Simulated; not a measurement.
**Run report: P, single-point calculation**

P (4 atoms in the cell), computed with DFT PBEsol, scalar-relativistic, plane waves, PAW, spin-polarised.

The structure derives from a Materials Project entry. It belongs to a series of runs on one base structure; here: strain +0.050 along x and y, -0.050 along z, atoms carried along. Figures and captions count atoms from 1; the log counts them from 0 in places.

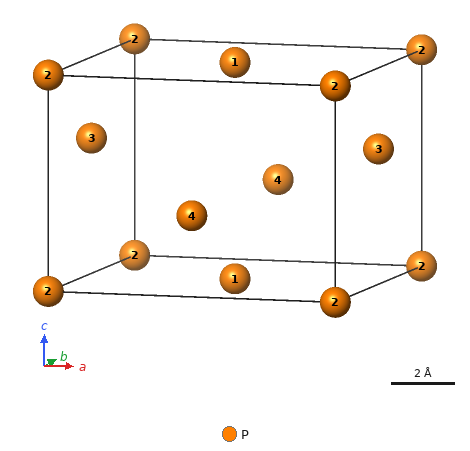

Fig. 1: The structure as given in the input (ball-and-stick view of the cell of the calculation, seen slightly off an axis; atoms are numbered from 1 in the order of the input).

**Results in brief**

```json
{"quantity": "outcome", "value": "converged"}
{"quantity": "space group (tolerance 0.01 Å)", "value": "P4/nmm (129)"}
{"quantity": "electrons treated", "value": "20"}
{"quantity": "free energy", "value": "−2944.5601 eV"}
{"quantity": "Fermi energy", "value": "−3.605 eV"}
{"quantity": "gap on the k-point mesh", "value": "2.19 eV"}
{"quantity": "net moment of the cell", "value": "12.00 μB"}
{"quantity": "integrated absolute moment", "value": "12.00 μB"}
{"quantity": "pressure", "value": "0.00 GPa"}
{"quantity": "largest force (length of the vector)", "value": "0.001 eV/Å"}
{"quantity": "hardware", "value": "2 threads of Intel Xeon @ 2.70GHz, 189 GiB of memory available, shared host"}
{"quantity": "wall time", "value": "39 s (CPU time 69 s)"}
{"quantity": "peak memory", "value": "1 GiB"}
```

**Remarks**

The program warns: the exchange-correlation potential is rough where the density is thin.

**Input file**
```yaml
crystal:
  lattice:
    - [9.66, 0.0, 0.0]
    - [0.0, 9.66, 0.0]
    - [0.0, 0.0, 7.03]
  atoms:
    - { symbol: P, position: [0.5, 0.5, 0.0], spin: 3.2 }
    - { symbol: P, position: [0.0, 0.0, 0.0], spin: 3.2 }
    - { symbol: P, position: [0.0, 0.5, 0.625], spin: 3.2 }
    - { symbol: P, position: [0.5, 0.0, 0.375], spin: 3.2 }
basis:
  ecutwfc: 420
kpoints:
  mp_grid: { grid: [4, 4, 4] }
hamiltonian:
  xc: pbesol
scf:
  occupations: { method: gaussian, width: 0.05 }
output:
  forces: true
  stress: true
  eigenvalues: true
  populations: true
  write_density: true
  write_potential: true
  elf: true
  volumetric_format: npy
magnetization:
  spin_polarized: true
```

Command:
```bash
dft run input.yaml --threads 2 --pin off --max-ram 5120MiB --backend cpu --events-out ev --progress --plain --runs-dir out
```

**The program's output**
```
Engine: dft, x86_64-unknown-linux-gnu
Pseudopotentials: kind: paw
Pseudopotential: P, paw, valence charge 5, recommended cutoff 420 eV (normal), P.paw
Functional definition: PBEsol
  exchange = pbesol_x
  correlation = pbesol_c
Crystal: 4 atoms, lattice volume = 656.009 Å³
Basis set: ecut = 420 eV, 12755 PW (Γ), exchange–correlation on 144×144×96 points (8 copies of the dense FFT grid, shifted against one another)
Bands: 21, of which v1, the nominal top of the filled ones, is band 10 counted from 1 (9 counted from 0)
Symmetry: 16 space group operations
Space group: P4/nmm (ITA 129), of the structure as read, at distance tolerance 8.7e-5 Å
Magnetic group: BNS 129.411 (UNI 1071), of the structure as read, at distance tolerance 8.7e-5 Å
k-points: 18 of 64
Non-local potential: P, projectors of the file, l = 0: 2, l = 1: 2, l = 2: 2
PAW form: soft (Blöchl's): semilocal exchange-correlation on the pseudo side does not see the compensation charge
PAW frozen core: P, regenerated for the run's functional, and the local potential with it (the file was generated under x = pbe(κ = 0.804, μ = 0.2195149727645171), c = pbe(β = 0.06672455060314922))
PAW one-centre angular grid: P, 110 points (default); XC on 64 Gauss nodes
Initial density: superposition of atomic densities (chi_scale 0.1, normalization cell)
Starting moments: Σ|m| = 12.8 μB on 4 of 4 sites
Initial wavefunctions: pseudopotential atomic-orbital guess
Functional: x = pbesol(κ = 0.804, μ = 0.12345679012345678), c = pbesol(β = 0.046)
iter 1 solved again at ethr=4.94e-4 eV; its pass at ethr=3.10e-3 eV (dr2=9.88e-2 eV) is discarded
SCF iter   1: F=—  HF=-2944.348097 eV  |F-HF|=—  |Δ(HF+E_count)|=         —  Δρ=6.18e-3 (↑3.74e-3 ↓6.18e-3)  dr2=1.01e-1  dr2_m=1.47e-1  M=12.000 μB ∫|m|=12.000 μB  β_m=0.30  ethr=4.94e-4  ⟨swp⟩=1.1  Hψ=4735  notcnv=0
preconditioner: auto → Resta (q_TF=auto, 1.525 Å⁻¹)  ε∞=1.8  [insulator: Δε(μ)=2.383 eV  Ē_g=7.430 eV  σ=0.050 eV  W_gap=1.00  n_scr=38 (ndim 8)  ℏωp=6.5 eV  f_vac=0.450  D(μ)=0.00/eV (n_scr^D=0)  ε∞_Penn≈1.8]
spin=Collinear: Resta preconditioning applied to the charge; magnetization (m = ρ↑ − ρ↓) channel mixes plain (no charge-response kernel on spin).
SCF iter   2: F=—  HF=-2944.431306 eV  |F-HF|=—  |Δ(HF+E_count)|=   8.32e-2  Δρ=4.37e-3 (↑3.15e-3 ↓4.37e-3)  dr2=3.08e-2  dr2_m=8.49e-2  M=12.000 μB ∫|m|=12.000 μB  β_m=0.30  ethr=4.94e-4  ⟨swp⟩=2.4  Hψ=1372  notcnv=0
spin-set hold released at iteration 2 (site moments show no strong build): the magnetisation degrees of freedom join the quasi-Newton model from the next iteration; the mixer history was kept
SCF iter   3: F=—  HF=-2944.483456 eV  |F-HF|=—  |Δ(HF+E_count)|=   5.22e-2  Δρ=2.99e-3 (↑2.99e-3 ↓2.90e-3)  dr2=1.03e-3  dr2_m=5.20e-2  M=12.000 μB ∫|m|=12.000 μB  β_m=0.11  ethr=1.54e-4  ⟨swp⟩=2.0  Hψ=1440  notcnv=0
SCF iter   4: F=—  HF=-2944.523156 eV  |F-HF|=—  |Δ(HF+E_count)|=   3.97e-2  Δρ=2.12e-3 (↑2.12e-3 ↓1.89e-3)  dr2=1.57e-3  dr2_m=2.40e-2  M=12.000 μB ∫|m|=12.000 μB  β_m=0.55  ethr=5.15e-6  ⟨swp⟩=2.8  Hψ=1531  notcnv=0
SCF iter   5: F=—  HF=-2944.559262 eV  |F-HF|=—  |Δ(HF+E_count)|=   3.61e-2  Δρ=2.95e-4 (↑2.95e-4 ↓6.11e-5)  dr2=9.04e-4  dr2_m=1.24e-4  M=12.000 μB ∫|m|=12.000 μB  β_m=0.78  ethr=5.15e-6  ⟨swp⟩=2.8  Hψ=1756  notcnv=0
SCF iter   6: F=—  HF=-2944.560060 eV  |F-HF|=—  |Δ(HF+E_count)|=   7.99e-4  Δρ=1.67e-5 (↑1.67e-5 ↓8.98e-6)  dr2=9.65e-6  dr2_m=3.13e-7  M=12.000 μB ∫|m|=12.000 μB  β_m=0.89  ethr=4.52e-6  ⟨swp⟩=2.0  Hψ=1443  notcnv=0
SCF iter   7: F=—  HF=-2944.560130 eV  |F-HF|=—  |Δ(HF+E_count)|=   6.97e-5  Δρ=6.35e-6 (↑6.35e-6 ↓2.13e-6)  dr2=6.90e-7  dr2_m=4.00e-8  M=12.000 μB ∫|m|=12.000 μB  β_m=0.94  ethr=4.83e-8  ⟨swp⟩=2.0  Hψ=1435  notcnv=0
iter 8 met the thresholds in force, and the SCF goes on: an eigenvalue changes by 1.20 meV, over its tolerance of 0.50 meV (output.eigenvalues, Limitations)
SCF iter   8: F=-2944.560134 eV  HF=-2944.560134 eV  |F-HF|=4.49e-8  |Δ(HF+E_count)|=   4.09e-6  Δρ=6.21e-7 (↑6.21e-7 ↓1.38e-7)  dr2=4.08e-9  dr2_m=5.89e-10  M=12.000 μB ∫|m|=12.000 μB  β_m=0.97  ethr=5.00e-10  ⟨swp⟩=14.2  Hψ=5854  notcnv=0
SCF iter   9: F=-2944.560134 eV  HF=-2944.560134 eV  |F-HF|=5.24e-10  |Δ(HF+E_count)|=   4.79e-8  Δρ=5.89e-8 (↑5.89e-8 ↓2.60e-8)  dr2=7.68e-11  dr2_m=3.01e-12  M=12.000 μB ∫|m|=12.000 μB  ethr=2.04e-11  ⟨swp⟩=5.0  Hψ=3275  notcnv=0
SCF 1 converged in 9 iterations: F = -2944.560134 eV  dr2 = 7.68e-11
  greatest PAW one-centre occupation: 0.846 electrons in one spin orbital (limit 2), on the P atom at site 3 (counted from 0), in its partial waves of l = 0
```

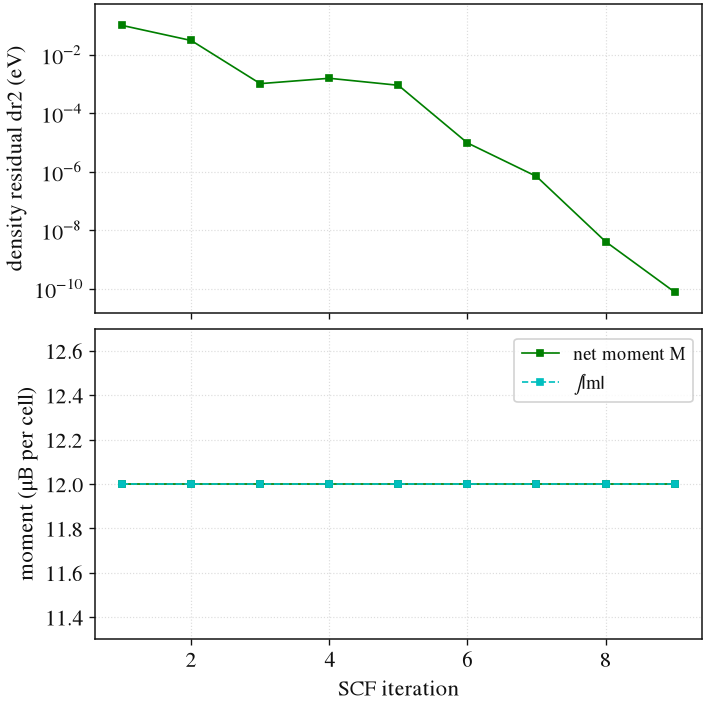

Fig. 2: Convergence of the self-consistent field: density residual dr2 and magnetic moment against the SCF iteration. The residual falls almost steadily, with no more than small rises. The net moment stays at 12.0 μB per cell.

```
WARN: The input density's exchange-correlation potential varies sharply where the density is thin. Do not read a vacuum level from v_tot or v_xc, or from such a field of the output density. On a cell that repeats whose density bears no net charge and no dipole along the vacuum's axis use v_es (v_loc + v_h of the components); under efield.dipole_correction with no amplitude use v_es + v_field, which holds any external_charges[].barrier, or the levels of the report's work_function block, which leave it out; under a non-zero efield.amplitude the vacuum is tilted and has no level; on a cell that repeats and bears such a dipole with no correction it is tilted too, and efield.dipole_correction with no amplitude gives each side of its ramp a level where efield: is served; in a cell that repeats whose density bears a net charge (total_charge, or a fill off its count) it is curved and has none; of a slab under crystal.periodic whose density bears no net charge use v_es, which has a level on each side, short of where the two are joined; of another it falls or rises all the way out and has none; of a slab beside external_charges read slab_vacuum_level instead, which it has where they leave it neutral. The grid or the basis barely resolves most such structure, and the values can differ between equally converged runs; as a rule a tighter scf.convergence.dr2_threshold does not remove it. Where the density itself ripples (under the LDA too) a higher basis.ecutwfc lessens it. The files hold the spikes' plane waves up to the density's cutoff. Files: v_tot and the like, and their columns of v_z.tsv (output.write_potential); v_xc and the like, and their columns of v_comp_z.tsv (output.write_potential_components); where files of the output density stand in their place, no point of their own thin density is over the threshold below, and this is of outcome.potential() and, of a run that writes arrays (npy), the arrays of these names. Measured: with its Gaussian average of σ = 0.25 Å subtracted twice, the exchange-correlation potential is over 0.1 eV at 73022 of the grid points where the equally averaged density (valence and model cores) is under 1e-3 e/Å³, and 4.82 eV at the most among them, at an averaged density of 1.7e-4 e/Å³. See output.write_potential in the manual, Limitations
SCF converged after 9 iterations
an eigenvalue changed by more than its tolerance at an iteration that met the thresholds in force, so the SCF went on 1 time: the last check found none over its tolerance
Magnetization: 12.0000 μB (16.0000 up, 4.0000 down)
Absolute magnetization: 12.0002 μB (∫|ρ↑−ρ↓|, with the PAW one-centre terms)
Spin contamination: 0.0016 ħ² per cell (⟨S²⟩ above its minimum at these occupations)
Per-site moments (μB) at R_I (Å): [(2.918344874481899, 2.269826521938905), (2.918344874481899, 2.269826521938905), (2.9182931278036985, 2.269826521938905), (2.9182931278036985, 2.269826521938905)]
Free energy (F): -2944.560134 eV
Harris-Foulkes:  -2944.560134 eV  (|F-HF|=5.24e-10)
Internal energy: -2944.560134 eV  (E = F + TS)
E sigma→0 (E₀):  -2944.560134 eV
Fermi energy:    -3.605132 eV
--- Per-component energies (eV) ---
  E_band       = -153.269063
  E_kinetic    = 263.085256
  E_local      = -745.742709  (includes V_loc(G=0)·N_el)
  E_nonlocal   = 138.127211
  E_hartree    = 222.532692
  E_xc         = -229.490811
  E_vxc        = -223.443613  (∫ρ·V_xc dr)
  E_paw        = -2216.083240  (= ΣΔE_a)
  E_vpaw       = -30.360687  (= ΣTr[D̂ρ^β])
  E_aug_tail   = 0.000013  (compensation charges beyond the density's cutoff)
  E_ewald      = -377.172929
  E_core_change = 0.184384  (= ΣΔE_core)
  E_smearing   = -0.000000  (= −TS)
  E_closure    = 0.000000  (closes the sum)
  Σ components = -2944.560134   (vs F -2944.560134, Δ=0.00e0)
--- Forces (eV/Å), atoms counted from 1 ---
  atom   1  P      0.00000000     0.00000000    -0.00000000
  atom   2  P      0.00000000     0.00000000     0.00000000
  atom   3  P      0.00000000     0.00000000    -0.00114341
  atom   4  P      0.00000000     0.00000000     0.00114341
  max |Σ_I F_I| component: 6.51e-19 eV/Å
--- Stress (GPa, compression-positive) ---
       -0.001317       0.000000       0.000000
        0.000000      -0.001317       0.000000
        0.000000       0.000000      -0.002578
  P = ⅓ Tr σ = -0.0017 GPa (-0.017 kbar)
--- Band table (eV; the first three rows and the last of 36) ---
  k-point 0 ↑: bands = ["-13.3193", "-13.3035", "-13.3031", "-13.2902", "-4.9365", "-4.9365", "-4.8717", "-4.8717", "-4.8439", "-4.7911", "-4.7874", "-4.7404", "-4.7101", "-4.7101", "-4.7027", "-4.7027", "0.0294", "1.4506", "1.4589", "2.0352", "2.1269"]
  k-point 1 ↑: bands = ["-13.3173", "-13.3037", "-13.3028", "-13.2912", "-4.9171", "-4.9171", "-4.8642", "-4.8642", "-4.8448", "-4.8056", "-4.8022", "-4.7724", "-4.7255", "-4.7255", "-4.7113", "-4.7113", "0.2975", "1.7201", "1.7469", "1.8657", "2.1396"]
  k-point 2 ↑: bands = ["-13.3149", "-13.3041", "-13.3025", "-13.2923", "-4.8899", "-4.8899", "-4.8609", "-4.8609", "-4.8293", "-4.8237", "-4.8167", "-4.8166", "-4.7415", "-4.7415", "-4.7229", "-4.7229", "0.9830", "1.0200", "2.1724", "2.1724", "2.2670"]
  k-point 17 ↓: bands = ["-10.5970", "-10.5970", "-10.5969", "-10.5969", "-2.4847", "-2.4847", "-2.4775", "-2.4775", "-2.2525", "-2.2525", "-2.2375", "-2.2375", "-2.1449", "-2.1449", "-2.1374", "-2.1374", "2.3410", "2.3410", "2.4055", "2.4055", "2.8969"]
--- Löwdin populations: 4 sites ---
  site symbol       q [e]    m [muB]
     0      P      4.9979     2.9983
     1      P      4.9979     2.9983
     2      P      4.9979     2.9983
     3      P      4.9979     2.9983
  spilling = 0.000414 (of n_electrons = 20.000000)
```

**File populations.tsv**
```
# site	symbol	l	j	q_up	q_dn
# orbitals = lowdin
# n_electrons = 20.000000
# spilling = 0.000414
0	P	0_3S	-	0.999958	0.999715
0	P	1_3P	-	2.998159	0.000096
1	P	0_3S	-	0.999958	0.999715
1	P	1_3P	-	2.998159	0.000096
2	P	0_3S	-	0.999958	0.999716
2	P	1_3P	-	2.998160	0.000096
3	P	0_3S	-	0.999958	0.999716
3	P	1_3P	-	2.998160	0.000096
```

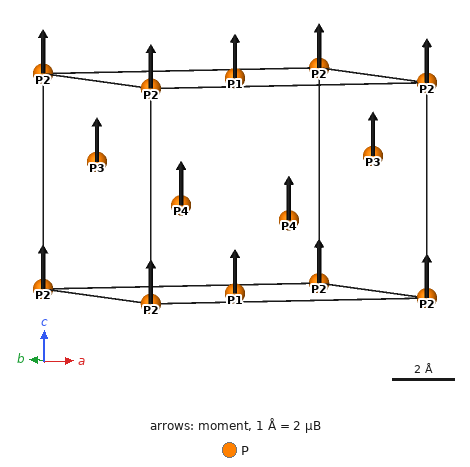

Fig. 3: Magnetic moments of the sites as black arrows (ball-and-stick view of the cell of the calculation, seen at an oblique angle; atoms are numbered from 1 in the order of the input); small moments hardly show. The run is collinear, so the axis drawn is arbitrary. Site moments: all 4 P atoms (2.92 μB). They are counted near the atoms and needn't add up to the moment of the cell.

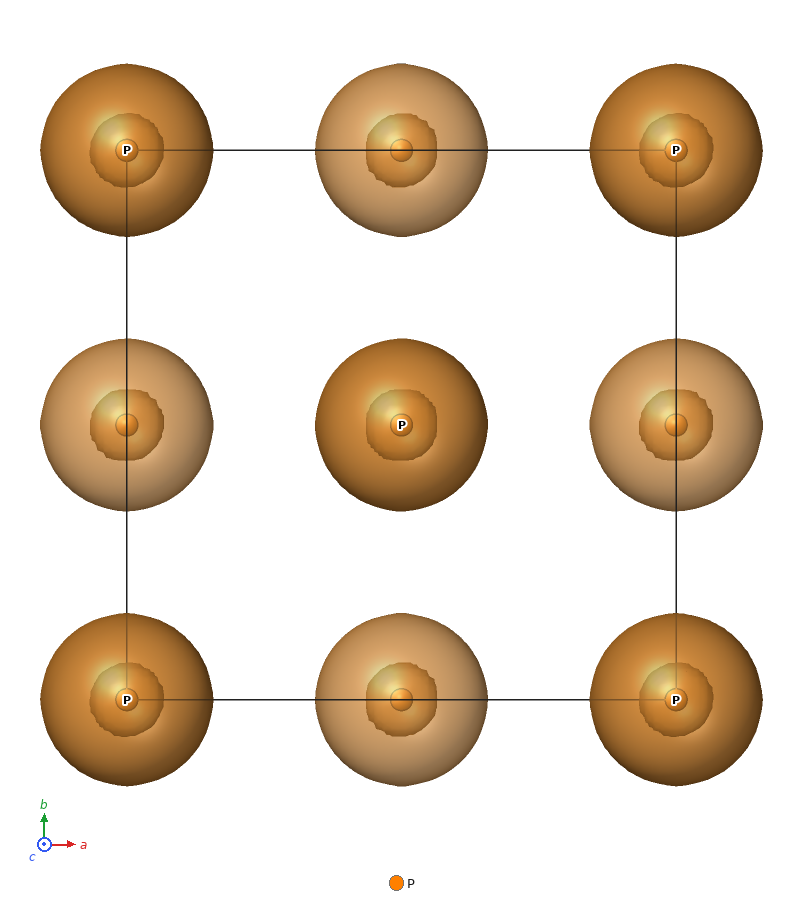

Fig. 4: Isosurface of the electron localisation function at 0.8 (orange), seen along the c axis. Core shells and regions of very low density are left out. Sticks mark near contacts. The outline is the cell set on symmetry axes. Profiles from the grid: Core electrons are frozen (PAW), so the fields are smoothed inside the atomic spheres.

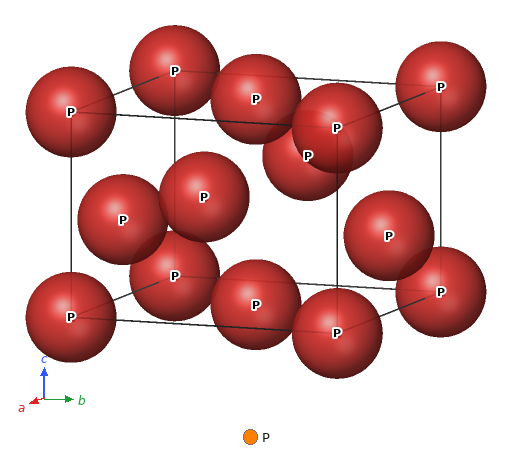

Fig. 5: Isosurface of the spin density at +0.05 e/Å³ (red), seen slightly off an axis. Sticks mark near contacts. The outline is the cell set on symmetry axes. The cell of the calculation (4 atoms) carries 12.0 μB net.
